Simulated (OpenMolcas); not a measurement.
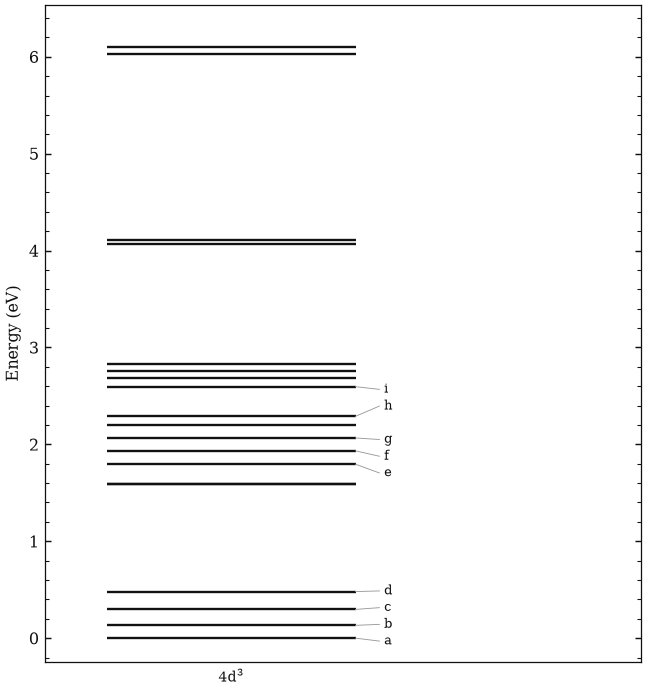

*The lowest computed levels of Tc⁴⁺, 9 of them lettered.*

a: 4d³ ⁴F₃/₂ at 0; b: 4d³ ⁴F₅/₂ at 0.132 eV; c: 4d³ ⁴F₇/₂ at 0.296 eV; d: 4d³ ⁴F₉/₂ at 0.481 eV; e: 4d³ ⁴P₅/₂ at 1.80 eV; f: 4d³ ²G₇/₂ at 1.93 eV; g: 4d³ ²G₉/₂ at 2.07 eV; h: 4d³ ²P₁/₂ at 2.29 eV; i: 4d³ ²D₅/₂ at 2.60 eV.

Multiconfigurational calculation for Tc⁴⁺

- system: Tc⁴⁺.
- method: state-averaged XMS-CASPT2, IPEA shift 0.4, imaginary shift 0.25 hartree, closed shells 4s 4p correlated, active space 3 electrons in the shell 4d, basis ANO-RCC-VDZ, DKH3 scalar Hamiltonian, spin-orbit coupling by RASSI with atomic mean-field integrals (OpenMolcas)

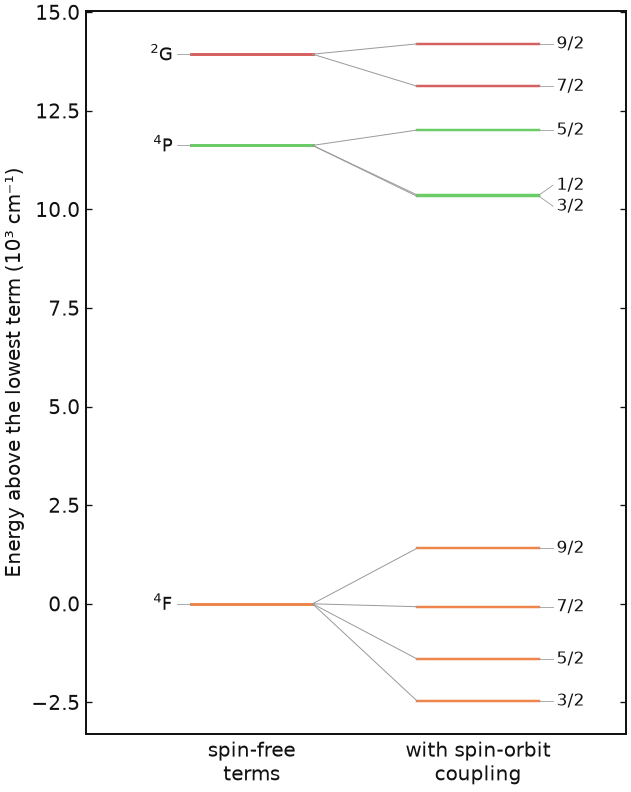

*Terms of Tc⁴⁺ without and with spin-orbit coupling; numbers at the right are J.*

⁴F (at 0) splits over 3,880 cm⁻¹ into J = 3/2, 5/2, 7/2, 9/2 from the bottom up (normal); ⁴P (at 11,600 cm⁻¹) splits over 1,680 cm⁻¹ into J = 3/2, 1/2, 5/2 from the bottom up (irregular); ²G (at 13,900 cm⁻¹) splits over 1,070 cm⁻¹ into J = 7/2, 9/2 from the bottom up (normal). The ground level lies 2,460 cm⁻¹ below the lowest term.

These pictures come from the run below.

The input:
```
&GATEWAY
Coord
1

Tc 0.0 0.0 0.0
Basis=ANO-RCC-VDZ
Group=XYZ
NoMove
AngMom=0.0 0.0 0.0
AMFI
&SEWARD
Relativistic=R03O02
&RASSCF
FileOrb=start.orb
Symmetry=1
Spin=4
nActEl=3 0 0
Inactive=9 9
Ras2=5 0
CIRoot=10 10 1
SDav=10
CIMx=300
Iter=120 100
PrWF=0.3
OrbListing=Nothing
MaxOrb=0
Atom
>>> COPY $Project.JobIph JOB001
&RASSCF
FileOrb=start.orb
Symmetry=1
Spin=2
nActEl=3 0 0
Inactive=9 9
Ras2=5 0
CIRoot=40 40 1
SDav=40
CIMx=300
Iter=120 100
PrWF=0.3
OrbListing=Nothing
MaxOrb=0
Atom
>>> COPY $Project.JobIph JOB002
&RASSI
NrOfJobIphs=2 10 40
1 2 3 4 5 6 7 8 9 10
1 2 3 4 5 6 7 8 9 10 11 12 13 14 15 16 17 18 19 20 21 22 23 24 25 26 27
28 29 30 31 32 33 34 35 36 37 38 39 40
IphNames
JOB001
JOB002
EJob
SpinOrbit
DIPRint=1.0
SOCoupling=1000.0
Subsets=2
MEES
Property=10
'ANGMOM' 1 'ANGMOM' 2 'ANGMOM' 3 'MLTPL  1' 1 'MLTPL  1' 2 'MLTPL  1' 3
'AMFI' 1 'AMFI' 2 'AMFI' 3 'MLTPL  2' 6
SOProperty=3
'ANGMOM' 1 'ANGMOM' 2 'ANGMOM' 3
>>> COPY JOB001 $Project.JobIph
&CASPT2
XMultistate=10 1 2 3 4 5 6 7 8 9 10
Frozen=8 6
IPEA=0.4
Imaginary=0.25
MaxIter=60
WThr=0.0 0.3 0.05
PrWF=0.5
NoMix
>>> COPY JOB002 $Project.JobIph
&CASPT2
XMultistate=40 1 2 3 4 5 6 7 8 9 10 11 12 13 14 15 16 17 18 19 20 21 22
23 24 25 26 27 28 29 30 31 32 33 34 35 36 37 38 39 40
Frozen=8 6
IPEA=0.4
Imaginary=0.25
MaxIter=60
WThr=0.0 0.3 0.05
PrWF=0.5
NoMix
```

The file start.orb holds starting orbitals from an earlier step. A driver script formed the levels outside the program, from RASSI's spin-orbit matrix and the CASPT2 energies (for multi-state variants, the effective Hamiltonian), averaged over the components of each term or state. The log and the time are those of the CASPT2 step.

Run as:
```bash
OMP_NUM_THREADS=1 MOLCAS_MEM=2252 MOLCAS_PROJECT=a pymolcas a.inp > a.log  # once for each step of the input, in one work folder
```

Output (extracts):
```
--- CASPT2 ---
Orbital specifications:
      -----------------------

      Symmetry species                           1   2
                                                ag  au
      Frozen orbitals                            8   6
      Inactive orbitals                          1   3
      Active orbitals                            5   0
      Secondary orbitals                         7   6
      Deleted orbitals                           0   0
      Number of basis functions                 21  15
Type of calculation                        XMS-CASPT2
      Fock operator                              state-average
      IPEA shift                                 0.40
      Real shift                                 0.00
      Imaginary shift                            0.25
      The input orbitals will be transformed to quasi-canonical
      The input states will be rotated to diagonalize the Fock operator
Reference energy:       -4279.8242811758
      E2 (Non-variational):      -0.0828199783
      Shift correction:          -0.0002430942
      E2 (Variational):          -0.0830630725
      Total energy:           -4279.9073442483
      Residual norm:              0.0000000220
      Reference weight:           0.98300
      Contributions to the CASPT2 correlation energy
      Active & Virtual Only:         -0.0014915351
      One Inactive Excited:          -0.0121630432
      Two Inactive Excited:          -0.0691654000
Reference energy:       -4279.8242811758
      E2 (Non-variational):      -0.0777158868
      Shift correction:          -0.0002147756
      E2 (Variational):          -0.0779306623
      Total energy:           -4279.9022118382
      Residual norm:              0.0000000158
      Reference weight:           0.98446
      Contributions to the CASPT2 correlation energy
      Active & Virtual Only:         -0.0012271472
      One Inactive Excited:          -0.0101569386
      Two Inactive Excited:          -0.0663318010
::    XMS-CASPT2 Root  1     Total energy:  -4279.90207250
::    XMS-CASPT2 Root  2     Total energy:  -4279.90202676
::    XMS-CASPT2 Root  3     Total energy:  -4279.90172274
::    XMS-CASPT2 Root  4     Total energy:  -4279.90169457
::    XMS-CASPT2 Root  5     Total energy:  -4279.90152568
::    XMS-CASPT2 Root  6     Total energy:  -4279.90114674
::    XMS-CASPT2 Root  7     Total energy:  -4279.90066403
::    XMS-CASPT2 Root  8     Total energy:  -4279.84905019
::    XMS-CASPT2 Root  9     Total energy:  -4279.84848075
::    XMS-CASPT2 Root 10     Total energy:  -4279.84820889
--- CASPT2 ---
Orbital specifications:
      -----------------------

      Symmetry species                           1   2
                                                ag  au
      Frozen orbitals                            8   6
      Inactive orbitals                          1   3
      Active orbitals                            5   0
      Secondary orbitals                         7   6
      Deleted orbitals                           0   0
      Number of basis functions                 21  15
Type of calculation                        XMS-CASPT2
      Fock operator                              state-average
      IPEA shift                                 0.40
      Real shift                                 0.00
      Imaginary shift                            0.25
      The input orbitals will be transformed to quasi-canonical
      The input states will be rotated to diagonalize the Fock operator
Reference energy:       -4279.7573949582
      E2 (Non-variational):      -0.0880814249
      Shift correction:          -0.0003312067
      E2 (Variational):          -0.0884126316
      Total energy:           -4279.8458075898
      Residual norm:              0.0000007536
      Reference weight:           0.98102
      Contributions to the CASPT2 correlation energy
      Active & Virtual Only:         -0.0034153396
      One Inactive Excited:          -0.0112077275
      Two Inactive Excited:          -0.0734583578
Reference energy:       -4279.7573949582
      E2 (Non-variational):      -0.0887991833
      Shift correction:          -0.0003517034
      E2 (Variational):          -0.0891508866
      Total energy:           -4279.8465458448
      Residual norm:              0.0000007541
      Reference weight:           0.98070
      Contributions to the CASPT2 correlation energy
      Active & Virtual Only:         -0.0035398590
      One Inactive Excited:          -0.0112766961
      Two Inactive Excited:          -0.0739826282
::    XMS-CASPT2 Root  1     Total energy:  -4279.83895080
::    XMS-CASPT2 Root  2     Total energy:  -4279.83866441
::    XMS-CASPT2 Root  3     Total energy:  -4279.83831342
::    XMS-CASPT2 Root  4     Total energy:  -4279.83826859
::    XMS-CASPT2 Root  5     Total energy:  -4279.83798960
::    XMS-CASPT2 Root  6     Total energy:  -4279.83773042
::    XMS-CASPT2 Root  7     Total energy:  -4279.83769296
::    XMS-CASPT2 Root  8     Total energy:  -4279.83757720
::    XMS-CASPT2 Root  9     Total energy:  -4279.83746665
::    XMS-CASPT2 Root 10     Total energy:  -4279.82741405
::    XMS-CASPT2 Root 11     Total energy:  -4279.82690937
::    XMS-CASPT2 Root 12     Total energy:  -4279.82659023
::    XMS-CASPT2 Root 13     Total energy:  -4279.82208684
::    XMS-CASPT2 Root 14     Total energy:  -4279.82159318
::    XMS-CASPT2 Root 15     Total energy:  -4279.82123097
::    XMS-CASPT2 Root 16     Total energy:  -4279.82080149
::    XMS-CASPT2 Root 17     Total energy:  -4279.82067926
::    XMS-CASPT2 Root 18     Total energy:  -4279.81196377
::    XMS-CASPT2 Root 19     Total energy:  -4279.81178780
::    XMS-CASPT2 Root 20     Total energy:  -4279.81154660
::    XMS-CASPT2 Root 21     Total energy:  -4279.81148684
::    XMS-CASPT2 Root 22     Total energy:  -4279.81144323
::    XMS-CASPT2 Root 23     Total energy:  -4279.81124427
::    XMS-CASPT2 Root 24     Total energy:  -4279.81111861
::    XMS-CASPT2 Root 25     Total energy:  -4279.81102686
::    XMS-CASPT2 Root 26     Total energy:  -4279.81092082
::    XMS-CASPT2 Root 27     Total energy:  -4279.81077197
::    XMS-CASPT2 Root 28     Total energy:  -4279.81061904
::    XMS-CASPT2 Root 29     Total energy:  -4279.76343300
::    XMS-CASPT2 Root 30     Total energy:  -4279.76297197
```

Spin-orbit levels, grouped by J and assigned (the lowest 15):

| Configuration | Level | E (eV) | LS purity (%) | Landé g |
| --- | --- | --- | --- | --- |
| 4d³ | ⁴F₃/₂ | 0 | 99 | 0.405 |
| 4d³ | ⁴F₅/₂ | 0.1321 | 99 | 1.030 |
| 4d³ | ⁴F₇/₂ | 0.2965 | 99 | 1.237 |
| 4d³ | ⁴F₉/₂ | 0.4805 | 98 | 1.330 |
| 4d³ | ⁴P₃/₂ | 1.587 | 84 | 1.653 |
| 4d³ | ⁴P₁/₂ | 1.591 | 94 | 2.547 |
| 4d³ | ⁴P₅/₂ | 1.795 | 98 | 1.595 |
| 4d³ | ²G₇/₂ | 1.933 | 99 | 0.891 |
| 4d³ | ²G₉/₂ | 2.066 | 87 | 1.093 |
| 4d³ | J = 3/2 (even, mixed) | 2.201 | 53 | 1.098 |
| 4d³ | ²P₁/₂ | 2.289 | 94 | 0.790 |
| 4d³ | ²D₅/₂ | 2.595 | 98 | 1.205 |
| 4d³ | J = 3/2 (even, mixed) | 2.687 | 54 | 1.111 |
| 4d³ | ²H₉/₂ | 2.757 | 89 | 0.931 |
| 4d³ | ²H₁₁/₂ | 2.829 | 100 | 1.091 |

Results in brief:

- outcome: converged; degenerate states are split by up to 336 cm⁻¹
- lowest level: 4d³ ⁴F₃/₂
- first excited level: 4d³ ⁴F₅/₂, 1,065 cm⁻¹
- energy of the lowest spin-free term: −4279.90155 hartree
- energy of the lowest spin-orbit level: −4279.91278 hartree
- CASPT2 correlation energy: −0.0773 hartree
- largest spread among components of a term: 335.9 cm⁻¹
- lowest reference weight: 0.981
- hardware: 1 CPU thread, shared host
- wall time: 6.1 s

Remarks:

The components of ²F, which symmetry makes degenerate, are split by 336 cm⁻¹ in CASPT2, and those of 7 more by over 50 cm⁻¹. This is an artefact; the levels of such states rest on averages and are uncertain by about as much. Limits: small basis contracted for the neutral atom, rough for a high charge; only configurations of the active space are included.
